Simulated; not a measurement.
# P₂+ (doublet): r2SCAN, PBE0 over a scan of the distance P1–P2, 6-31G

How well do these functionals follow the top wave-function level for P₂+ (doublet) over a scan of the distance P1–P2?

Computed with an electronic-structure code, Gaussian basis. Level: 6-31G, all electrons in the functionals.

To be run: r2SCAN, PBE0, at 1.598 Å; 1.798 Å; 1.966 Å; 2.181 Å; 2.439 Å; 2.674 Å; 3.197 Å; 3.701 Å; 4.339 Å; 5.231 Å; 6.631 Å (not every functional at every point).

36 further runs of the same task are left out: 8 for a known fault of the program, 23 that didn't finish, 5 set aside as unsound or not needed. Runs told in other sessions of the task aren't counted.

### Step 1. The geometry

The geometry derives from a PBE0/def2-TZVP stationary point (not a proven minimum). One bond is set to the value named and the two fragments are kept rigid.

2 atoms, charge 1, spin multiplicity 2.

Atoms are counted from 1 here; the program's logs count them from 0.

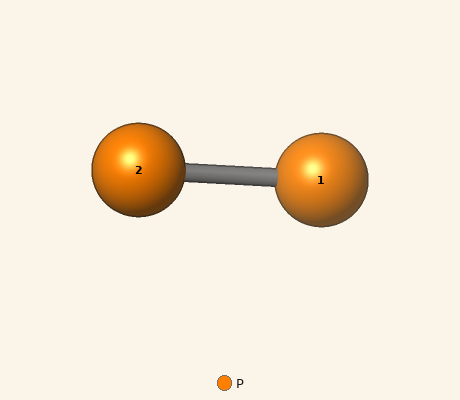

The structure; phosphorus orange; atoms are numbered from 1 in the order of the file.

No dispersion term is added.

The geometry shown and the zero of energy belong to the point 1.966 Å. The yardstick, FCI, and other wave-function levels (R restricted, U unrestricted, valence and pair active spaces) come from earlier runs.

### Step 2. r2SCAN, 1.598 Å

File in.yaml:

```yaml
crystal:
  periodic: [false, false, false]
  atoms:
    - {symbol: P, position_ang: [0.000000, 0.000000, 0.000000]}
    - {symbol: P, position_ang: [0.000000, 0.000000, 1.598000]}
basis:
  gaussian: {orbitals: 6-31G}
total_charge: 1
magnetization: {spin_polarized: true, initial_magnetization: 1}
hamiltonian: {xc: {name: r2SCAN}}
```

Run with:

```console
dft run in.yaml --threads 1 --pin off --events-out ev --progress --plain --max-ram 2393MiB
```

Log:

```text
Functional definition: r2SCAN
  name "r2SCAN"
  cite "Furness, Kaplan, Ning, Perdew & Sun, J. Phys. Chem. Lett. 11, 8208 (2020) doi:10.1021/acs.jpclett.0c02405"
  cite "Furness, Kaplan, Ning, Perdew & Sun, J. Phys. Chem. Lett. 11, 9248 (2020) doi:10.1021/acs.jpclett.0c03077"
  parent r2scan
  parameter k0 = 0.174
  parameter k1 = 0.065
  parameter a1 = 4.9479
  exchange = r2scan_x(k0 = k0, k1 = k1, a1 = a1)
  correlation = r2scan_c
280 factors; integrals over basis functions are off by at most 9.4e-5 eV
mean field evaluation 1: about -18558.1329 eV, gradient 8.2e0 eV
mean field evaluation 2: about -18558.6441 eV, gradient 3.2e0 eV
mean field evaluation 4: about -18558.7165 eV, gradient 7.9e-2 eV
mean field evaluation 8: about -18558.7186 eV, gradient 1.8e-3 eV
mean field -18558.71862104 eV, -682.0203297720 hartree, gradient 1.4e-5 eV, S^2 0.753614; 0 other end points of the search recorded, 0 dependent functions left out
reference -18558.71862951 eV, -682.0203300833 hartree; 15, 14 occupied and 11, 12 virtual orbitals, 280 factors
Total energy: -18558.71862951 eV, -682.0203300833 hartree
```

Wall time 1.5 s (1 thread of Arm Neoverse V1, shared host).

From the report: ⟨S²⟩ of the determinant 0.754 (pure doublet: 0.75).

### Step 3. r2SCAN, 1.798 Å

Changes to in.yaml since step 2:

```diff
@@ -4,3 +4,3 @@
     - {symbol: P, position_ang: [0.000000, 0.000000, 0.000000]}
-    - {symbol: P, position_ang: [0.000000, 0.000000, 1.598000]}
+    - {symbol: P, position_ang: [0.000000, 0.000000, 1.798000]}
 basis:
```

Launched as before.

Log, cut to the lines that bear on the results:

```text
Functional definition: r2SCAN
  name "r2SCAN"
  cite "Furness, Kaplan, Ning, Perdew & Sun, J. Phys. Chem. Lett. 11, 8208 (2020) doi:10.1021/acs.jpclett.0c02405"
  cite "Furness, Kaplan, Ning, Perdew & Sun, J. Phys. Chem. Lett. 11, 9248 (2020) doi:10.1021/acs.jpclett.0c03077"
  parent r2scan
[...]
280 factors; integrals over basis functions are off by at most 1.3e-4 eV
[...]
a density is far from that of the atoms, so the factors are made again for it
288 factors; integrals over basis functions are off by at most 5.7e-5 eV
[...]
mean field -18561.88668013 eV, -682.1367537959 hartree, gradient 1.1e-5 eV, S^2 0.754583; 0 other end points of the search recorded, 0 dependent functions left out
reference -18561.88668861 eV, -682.1367541075 hartree; 15, 14 occupied and 11, 12 virtual orbitals, 288 factors
Total energy: -18561.88668861 eV, -682.1367541075 hartree
```

Wall time 3.5 s (1 thread of Arm Neoverse V1, shared host).

From the report: ⟨S²⟩ of the determinant 0.755 (pure doublet: 0.75).

### Step 4. r2SCAN, 1.966 Å

Changes to in.yaml since step 3:

```diff
@@ -4,3 +4,3 @@
     - {symbol: P, position_ang: [0.000000, 0.000000, 0.000000]}
-    - {symbol: P, position_ang: [0.000000, 0.000000, 1.798000]}
+    - {symbol: P, position_ang: [0.000000, 0.000000, 1.965600]}
 basis:
```

Same command.

Log, cut to the lines that bear on the results:

```text
Functional definition: r2SCAN
  name "r2SCAN"
  cite "Furness, Kaplan, Ning, Perdew & Sun, J. Phys. Chem. Lett. 11, 8208 (2020) doi:10.1021/acs.jpclett.0c02405"
  cite "Furness, Kaplan, Ning, Perdew & Sun, J. Phys. Chem. Lett. 11, 9248 (2020) doi:10.1021/acs.jpclett.0c03077"
  parent r2scan
[...]
280 factors; integrals over basis functions are off by at most 1.5e-4 eV
[...]
a density is far from that of the atoms, so the factors are made again for it
292 factors; integrals over basis functions are off by at most 1.7e-5 eV
mean field -18562.50534790 eV, -682.1594894172 hartree, gradient 3.2e-6 eV, S^2 0.758850; 0 other end points of the search recorded, 0 dependent functions left out
reference -18562.50535644 eV, -682.1594897312 hartree; 15, 14 occupied and 11, 12 virtual orbitals, 292 factors
Total energy: -18562.50535644 eV, -682.1594897312 hartree
```

It took 7.5 s on 1 thread of Arm Neoverse V1, shared host.

From the report: ⟨S²⟩ of the determinant 0.759 (pure doublet: 0.75).

### Step 5. r2SCAN, 2.181 Å

Changes to in.yaml since step 4:

```diff
@@ -4,3 +4,3 @@
     - {symbol: P, position_ang: [0.000000, 0.000000, 0.000000]}
-    - {symbol: P, position_ang: [0.000000, 0.000000, 1.965600]}
+    - {symbol: P, position_ang: [0.000000, 0.000000, 2.181000]}
 basis:
```

Same command.

Log, cut to the lines that bear on the results:

```text
Functional definition: r2SCAN
  name "r2SCAN"
  cite "Furness, Kaplan, Ning, Perdew & Sun, J. Phys. Chem. Lett. 11, 8208 (2020) doi:10.1021/acs.jpclett.0c02405"
  cite "Furness, Kaplan, Ning, Perdew & Sun, J. Phys. Chem. Lett. 11, 9248 (2020) doi:10.1021/acs.jpclett.0c03077"
  parent r2scan
[...]
280 factors; integrals over basis functions are off by at most 2.0e-4 eV
[...]
a density is far from that of the atoms, so the factors are made again for it
296 factors; integrals over basis functions are off by at most 2.4e-5 eV
mean field -18562.62592252 eV, -682.1639204527 hartree, gradient 6.1e-6 eV, S^2 0.750593; 0 other end points of the search recorded, 0 dependent functions left out
reference -18562.62593121 eV, -682.1639207723 hartree; 15, 14 occupied and 11, 12 virtual orbitals, 296 factors
Total energy: -18562.62593121 eV, -682.1639207723 hartree
```

Run time: 4.5 s. Hardware: 1 thread of Arm Neoverse V1, shared host.

From the report: ⟨S²⟩ of the determinant 0.751 (pure doublet: 0.75).

From 1.966 Å: -0.121 eV.

### Step 6. r2SCAN, 2.439 Å

File in.yaml:

```yaml
crystal:
  periodic: [false, false, false]
  atoms:
    - {symbol: P, position_ang: [0.000000, 0.000000, 0.000000]}
    - {symbol: P, position_ang: [0.000000, 0.000000, 2.439000]}
basis:
  gaussian: {orbitals: 6-31G}
total_charge: 1
magnetization: {spin_polarized: true, initial_magnetization: 1}
hamiltonian: {xc: {name: r2SCAN}}
output: {forces: true}
```

Launched as before.

Log, cut to the lines that bear on the results:

```text
Functional definition: r2SCAN
  name "r2SCAN"
  cite "Furness, Kaplan, Ning, Perdew & Sun, J. Phys. Chem. Lett. 11, 8208 (2020) doi:10.1021/acs.jpclett.0c02405"
  cite "Furness, Kaplan, Ning, Perdew & Sun, J. Phys. Chem. Lett. 11, 9248 (2020) doi:10.1021/acs.jpclett.0c03077"
  parent r2scan
[...]
280 factors; integrals over basis functions are off by at most 2.2e-4 eV
[...]
mean field -18562.01679302 eV, -682.1415353567 hartree, gradient 5.7e-6 eV, S^2 1.196694; 18 other end points of the search recorded, 0 dependent functions left out
[...]
reference -18562.01680209 eV, -682.1415356901 hartree; 15, 14 occupied and 11, 12 virtual orbitals, 280 factors
Total energy: -18562.01680209 eV, -682.1415356901 hartree
Atom 0 at     0.000000     0.000000     0.000000 Å, force     0.000000     0.000000     2.599645 eV/Å
Atom 1 at     0.000000     0.000000     2.439000 Å, force    -0.000000    -0.000000    -2.599645 eV/Å
Dipole moment:     0.000000     0.000000     0.040282 e Å
```

Wall time 9.5 s (1 thread of Arm Neoverse V1, shared host).

From the report: ⟨S²⟩ of the determinant 1.197 (pure doublet: 0.75).

From 1.966 Å: +0.489 eV.

### Step 7. r2SCAN, 2.674 Å

File in.yaml:

```yaml
crystal:
  periodic: [false, false, false]
  atoms:
    - {symbol: P, position_ang: [0.000000, 0.000000, 0.000000]}
    - {symbol: P, position_ang: [0.000000, 0.000000, 2.674000]}
basis:
  gaussian: {orbitals: 6-31G}
total_charge: 1
magnetization: {spin_polarized: true, initial_magnetization: 1}
hamiltonian: {xc: {name: r2SCAN}}
```

The command is unchanged.

Log, cut to the lines that bear on the results:

```text
Functional definition: r2SCAN
  name "r2SCAN"
  cite "Furness, Kaplan, Ning, Perdew & Sun, J. Phys. Chem. Lett. 11, 8208 (2020) doi:10.1021/acs.jpclett.0c02405"
  cite "Furness, Kaplan, Ning, Perdew & Sun, J. Phys. Chem. Lett. 11, 9248 (2020) doi:10.1021/acs.jpclett.0c03077"
  parent r2scan
[...]
280 factors; integrals over basis functions are off by at most 1.7e-4 eV
[...]
mean field -18561.42236264 eV, -682.1196904431 hartree, gradient 2.0e-6 eV, S^2 1.553692; 16 other end points of the search recorded, 0 dependent functions left out
reference -18561.42237207 eV, -682.1196907895 hartree; 15, 14 occupied and 11, 12 virtual orbitals, 280 factors
Total energy: -18561.42237207 eV, -682.1196907895 hartree
```

It took 12 s on 1 thread of Arm Neoverse V1, shared host.

From the report: ⟨S²⟩ of the determinant 1.554 (pure doublet: 0.75). The determinant of r2SCAN (⟨S²⟩ 1.55) is far from a pure spin state, so its energy mixes those of several spin states; that is harmless only where they are near-degenerate.

From 1.966 Å: +1.083 eV.

### Step 8. r2SCAN, 3.197 Å

File in.yaml:

```yaml
crystal:
  periodic: [false, false, false]
  atoms:
    - {symbol: P, position_ang: [0.000000, 0.000000, 0.000000]}
    - {symbol: P, position_ang: [0.000000, 0.000000, 3.197000]}
basis:
  gaussian: {orbitals: 6-31G}
total_charge: 1
magnetization: {spin_polarized: true, initial_magnetization: 1}
hamiltonian: {xc: {name: r2SCAN}}
output: {forces: true}
```

The command is unchanged.

Log, cut to the lines that bear on the results:

```text
Functional definition: r2SCAN
  name "r2SCAN"
  cite "Furness, Kaplan, Ning, Perdew & Sun, J. Phys. Chem. Lett. 11, 8208 (2020) doi:10.1021/acs.jpclett.0c02405"
  cite "Furness, Kaplan, Ning, Perdew & Sun, J. Phys. Chem. Lett. 11, 9248 (2020) doi:10.1021/acs.jpclett.0c03077"
  parent r2scan
[...]
280 factors; integrals over basis functions are off by at most 1.9e-4 eV
[...]
mean field -18560.56574891 eV, -682.0882104692 hartree, gradient 2.5e-8 eV, S^2 2.629750; 25 other end points of the search recorded, 0 dependent functions left out
[...]
reference -18560.56575923 eV, -682.0882108485 hartree; 15, 14 occupied and 11, 12 virtual orbitals, 280 factors
Total energy: -18560.56575923 eV, -682.0882108485 hartree
Atom 0 at     0.000000     0.000000     0.000000 Å, force     0.000004    -0.000008     0.832543 eV/Å
Atom 1 at     0.000000     0.000000     3.197000 Å, force    -0.000004     0.000008    -0.832543 eV/Å
Dipole moment:    -0.009086    -0.004834     0.210760 e Å
```

Run time: 28 s. Hardware: 1 thread of Arm Neoverse V1, shared host.

From the report: ⟨S²⟩ of the determinant 2.630 (pure doublet: 0.75). The determinant of r2SCAN (⟨S²⟩ 2.63) is far from a pure spin state, so its energy mixes those of several spin states; that is harmless only where they are near-degenerate.

From 1.966 Å: +1.940 eV.

### Step 9. r2SCAN, 3.701 Å

Changes to in.yaml since step 8:

```diff
@@ -4,3 +4,3 @@
     - {symbol: P, position_ang: [0.000000, 0.000000, 0.000000]}
-    - {symbol: P, position_ang: [0.000000, 0.000000, 3.197000]}
+    - {symbol: P, position_ang: [0.000000, 0.000000, 3.701000]}
 basis:
```

Same command.

Log, cut to the lines that bear on the results:

```text
Functional definition: r2SCAN
  name "r2SCAN"
  cite "Furness, Kaplan, Ning, Perdew & Sun, J. Phys. Chem. Lett. 11, 8208 (2020) doi:10.1021/acs.jpclett.0c02405"
  cite "Furness, Kaplan, Ning, Perdew & Sun, J. Phys. Chem. Lett. 11, 9248 (2020) doi:10.1021/acs.jpclett.0c03077"
  parent r2scan
[...]
280 factors; integrals over basis functions are off by at most 2.4e-4 eV
[...]
mean field -18560.25960308 eV, -682.0769598172 hartree, gradient 3.3e-8 eV, S^2 2.735942; 24 other end points of the search recorded, 0 dependent functions left out
[...]
reference -18560.25961386 eV, -682.0769602137 hartree; 15, 14 occupied and 11, 12 virtual orbitals, 280 factors
Total energy: -18560.25961386 eV, -682.0769602137 hartree
Atom 0 at     0.000000     0.000000     0.000000 Å, force     0.000000    -0.000000     0.446363 eV/Å
Atom 1 at     0.000000     0.000000     3.701000 Å, force    -0.000000     0.000000    -0.446363 eV/Å
Dipole moment:    -0.000000     0.000000     0.310624 e Å
```

It took 43 s on 1 thread of Arm Neoverse V1, shared host.

From the report: ⟨S²⟩ of the determinant 2.736 (pure doublet: 0.75). The determinant of r2SCAN (⟨S²⟩ 2.74) is far from a pure spin state, so its energy mixes those of several spin states; that is harmless only where they are near-degenerate.

From 1.966 Å: +2.246 eV.

### Step 10. r2SCAN, 4.339 Å

File in.yaml:

```yaml
crystal:
  periodic: [false, false, false]
  atoms:
    - {symbol: P, position_ang: [0.000000, 0.000000, 0.000000]}
    - {symbol: P, position_ang: [0.000000, 0.000000, 4.339000]}
basis:
  gaussian: {orbitals: 6-31G}
total_charge: 1
magnetization: {spin_polarized: true, initial_magnetization: 1}
hamiltonian: {xc: {name: r2SCAN}}
```

The command is unchanged.

Log, cut to the lines that bear on the results:

```text
Functional definition: r2SCAN
  name "r2SCAN"
  cite "Furness, Kaplan, Ning, Perdew & Sun, J. Phys. Chem. Lett. 11, 8208 (2020) doi:10.1021/acs.jpclett.0c02405"
  cite "Furness, Kaplan, Ning, Perdew & Sun, J. Phys. Chem. Lett. 11, 9248 (2020) doi:10.1021/acs.jpclett.0c03077"
  parent r2scan
[...]
280 factors; integrals over basis functions are off by at most 2.4e-4 eV
[...]
mean field -18560.07335300 eV, -682.0701152533 hartree, gradient 1.4e-6 eV, S^2 2.748626; 27 other end points of the search recorded, 0 dependent functions left out
reference -18560.07336441 eV, -682.0701156724 hartree; 15, 14 occupied and 11, 12 virtual orbitals, 280 factors
Total energy: -18560.07336441 eV, -682.0701156724 hartree
```

Wall time 48 s (1 thread of Arm Neoverse V1, shared host).

From the report: ⟨S²⟩ of the determinant 2.749 (pure doublet: 0.75). The determinant of r2SCAN (⟨S²⟩ 2.75) is far from a pure spin state, so its energy mixes those of several spin states; that is harmless only where they are near-degenerate.

From 1.966 Å: +2.432 eV.

### Step 11. r2SCAN, 5.231 Å

File in.yaml:

```yaml
crystal:
  periodic: [false, false, false]
  atoms:
    - {symbol: P, position_ang: [0.000000, 0.000000, 0.000000]}
    - {symbol: P, position_ang: [0.000000, 0.000000, 5.231000]}
basis:
  gaussian: {orbitals: 6-31G}
total_charge: 1
magnetization: {spin_polarized: true, initial_magnetization: 1}
hamiltonian: {xc: {name: r2SCAN}}
output: {forces: true}
```

Launched as before.

Log, cut to the lines that bear on the results:

```text
Functional definition: r2SCAN
  name "r2SCAN"
  cite "Furness, Kaplan, Ning, Perdew & Sun, J. Phys. Chem. Lett. 11, 8208 (2020) doi:10.1021/acs.jpclett.0c02405"
  cite "Furness, Kaplan, Ning, Perdew & Sun, J. Phys. Chem. Lett. 11, 9248 (2020) doi:10.1021/acs.jpclett.0c03077"
  parent r2scan
[...]
280 factors; integrals over basis functions are off by at most 3.9e-4 eV
[...]
mean field -18560.03131765 eV, -682.0685704827 hartree, gradient 1.2e-6 eV, S^2 2.750228; 26 other end points of the search recorded, 0 dependent functions left out
[...]
reference -18560.03132985 eV, -682.0685709308 hartree; 15, 14 occupied and 11, 12 virtual orbitals, 280 factors
Total energy: -18560.03132985 eV, -682.0685709308 hartree
Atom 0 at     0.000000     0.000000     0.000000 Å, force     0.000000     0.000000    -0.030352 eV/Å
Atom 1 at     0.000000     0.000000     5.231000 Å, force    -0.000000    -0.000000     0.030352 eV/Å
Dipole moment:     0.000000     0.000000    -0.461017 e Å
```

Wall time 84 s (1 thread of Arm Neoverse V1, shared host).

From the report: ⟨S²⟩ of the determinant 2.750 (pure doublet: 0.75). The determinant of r2SCAN (⟨S²⟩ 2.75) is far from a pure spin state, so its energy mixes those of several spin states; that is harmless only where they are near-degenerate.

From 1.966 Å: +2.474 eV.

### Step 12. PBE0, 1.598 Å

File in.yaml:

```yaml
crystal:
  periodic: [false, false, false]
  atoms:
    - {symbol: P, position_ang: [0.000000, 0.000000, 0.000000]}
    - {symbol: P, position_ang: [0.000000, 0.000000, 1.598000]}
basis:
  gaussian: {orbitals: 6-31G}
total_charge: 1
magnetization: {spin_polarized: true, initial_magnetization: 1}
hamiltonian: {xc: {name: PBE0}}
output: {orbitals: {seedname: orbitals}}
```

Same command.

Log:

```text
Functional definition: PBE0
  name "PBE0"
  cite "Adamo & Barone, J. Chem. Phys. 110, 6158 (1999) doi:10.1063/1.478522"
  cite "Perdew, Burke & Ernzerhof, Phys. Rev. Lett. 77, 3865 (1996) doi:10.1103/PhysRevLett.77.3865"
  parent pbe
  parameter a = 0.25
  parameter kappa = 0.804
  parameter beta = 0.06672455060314922
  exchange = (1 - a)*pbe_x(kappa = kappa, mu = beta*pi^2/3) + a*exact_x
  correlation = pbe_c(beta = beta)
280 factors; integrals over basis functions are off by at most 9.4e-5 eV
mean field evaluation 1: about -18552.5368 eV, gradient 7.2e0 eV
mean field evaluation 2: about -18552.9221 eV, gradient 2.4e0 eV
mean field evaluation 4: about -18552.9642 eV, gradient 1.2e-1 eV
mean field evaluation 8: about -18552.9718 eV, gradient 7.8e-4 eV
mean field evaluation 16: about -18552.9718 eV, gradient 2.4e-6 eV
mean field -18552.97184174 eV, -681.8091395280 hartree, gradient 2.4e-6 eV, S^2 0.754266; 1 other end points of the search recorded, 0 dependent functions left out
reference -18552.97186111 eV, -681.8091402396 hartree; 15, 14 occupied and 11, 12 virtual orbitals, 280 factors
Total energy: -18552.97186111 eV, -681.8091402396 hartree
```

Wall time 0.63 s (1 thread of Arm Neoverse V1, shared host).

From the report: ⟨S²⟩ of the determinant 0.754 (pure doublet: 0.75).

### Step 13. PBE0, 1.798 Å

Changes to in.yaml since step 12:

```diff
@@ -4,3 +4,3 @@
     - {symbol: P, position_ang: [0.000000, 0.000000, 0.000000]}
-    - {symbol: P, position_ang: [0.000000, 0.000000, 1.598000]}
+    - {symbol: P, position_ang: [0.000000, 0.000000, 1.798000]}
 basis:
```

Launched as before.

Log, cut to the lines that bear on the results:

```text
Functional definition: PBE0
  name "PBE0"
  cite "Adamo & Barone, J. Chem. Phys. 110, 6158 (1999) doi:10.1063/1.478522"
  cite "Perdew, Burke & Ernzerhof, Phys. Rev. Lett. 77, 3865 (1996) doi:10.1103/PhysRevLett.77.3865"
  parent pbe
[...]
280 factors; integrals over basis functions are off by at most 1.3e-4 eV
[...]
a density is far from that of the atoms, so the factors are made again for it
288 factors; integrals over basis functions are off by at most 5.7e-5 eV
mean field -18556.09523513 eV, -681.9239221179 hartree, gradient 4.2e-6 eV, S^2 0.755572; 0 other end points of the search recorded, 0 dependent functions left out
reference -18556.09525444 eV, -681.9239228276 hartree; 15, 14 occupied and 11, 12 virtual orbitals, 288 factors
Total energy: -18556.09525444 eV, -681.9239228276 hartree
```

Wall time 1.1 s (1 thread of Arm Neoverse V1, shared host).

From the report: ⟨S²⟩ of the determinant 0.756 (pure doublet: 0.75).

The fields below are evaluated on a grid from the run's orbitals.

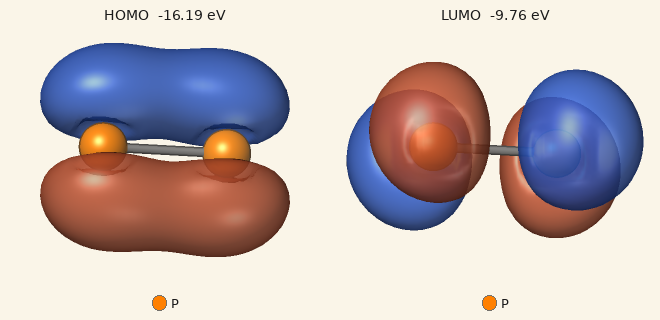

Frontier orbitals at PBE0/6-31G (alpha spin); each surface holds 70 % of the orbital's density, blue and red mark the sign.

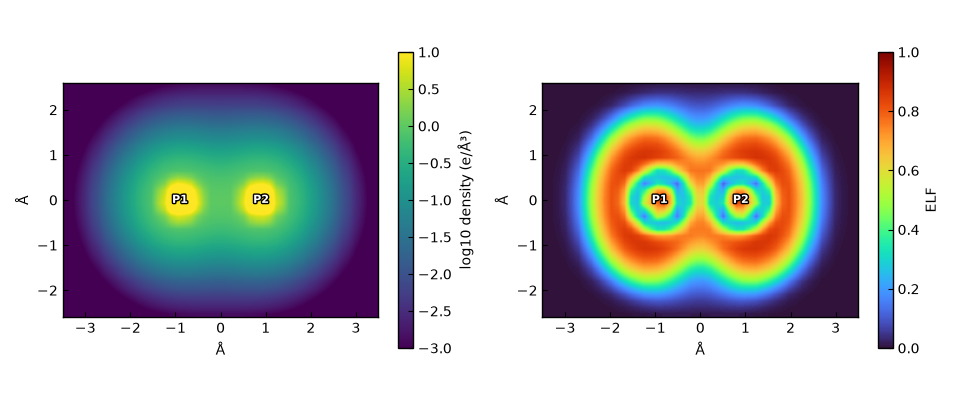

Density (left) and ELF (right) in a plane through or near 2 of the atoms.

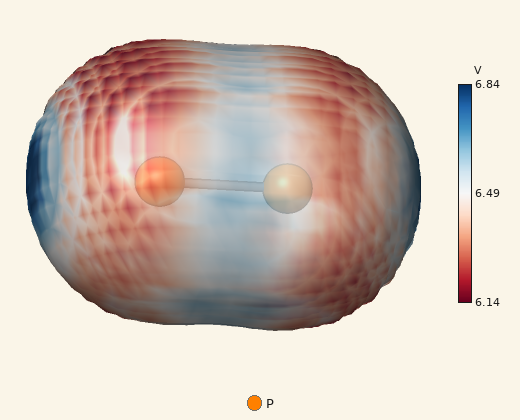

Electrostatic potential on the surface of density 0.002 e/bohr³; red is low, blue high. It runs from 6.14 to 6.84 V.

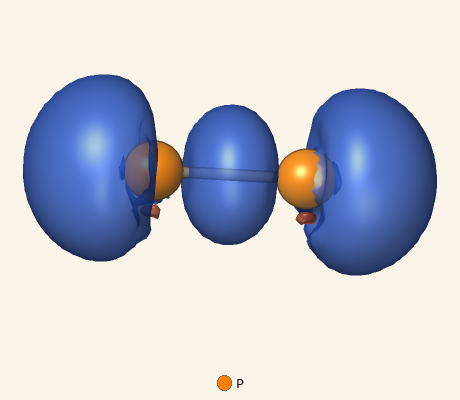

Spin density at ±0.03 e/Å³ (alpha excess blue, beta excess red).

### Step 14. PBE0, 1.966 Å

Changes to in.yaml since step 13:

```diff
@@ -4,3 +4,3 @@
     - {symbol: P, position_ang: [0.000000, 0.000000, 0.000000]}
-    - {symbol: P, position_ang: [0.000000, 0.000000, 1.798000]}
+    - {symbol: P, position_ang: [0.000000, 0.000000, 1.965600]}
 basis:
```

Same command.

Log, cut to the lines that bear on the results:

```text
Functional definition: PBE0
  name "PBE0"
  cite "Adamo & Barone, J. Chem. Phys. 110, 6158 (1999) doi:10.1063/1.478522"
  cite "Perdew, Burke & Ernzerhof, Phys. Rev. Lett. 77, 3865 (1996) doi:10.1103/PhysRevLett.77.3865"
  parent pbe
[...]
280 factors; integrals over basis functions are off by at most 1.5e-4 eV
[...]
a density is far from that of the atoms, so the factors are made again for it
292 factors; integrals over basis functions are off by at most 1.7e-5 eV
mean field -18556.76689602 eV, -681.9486052005 hartree, gradient 3.2e-6 eV, S^2 0.751493; 0 other end points of the search recorded, 0 dependent functions left out
reference -18556.76691620 eV, -681.9486059419 hartree; 15, 14 occupied and 11, 12 virtual orbitals, 292 factors
Total energy: -18556.76691620 eV, -681.9486059419 hartree
```

It took 2.9 s on 1 thread of Arm Neoverse V1, shared host.

From the report: ⟨S²⟩ of the determinant 0.751 (pure doublet: 0.75).

(Part 1 of 2 ends here.)
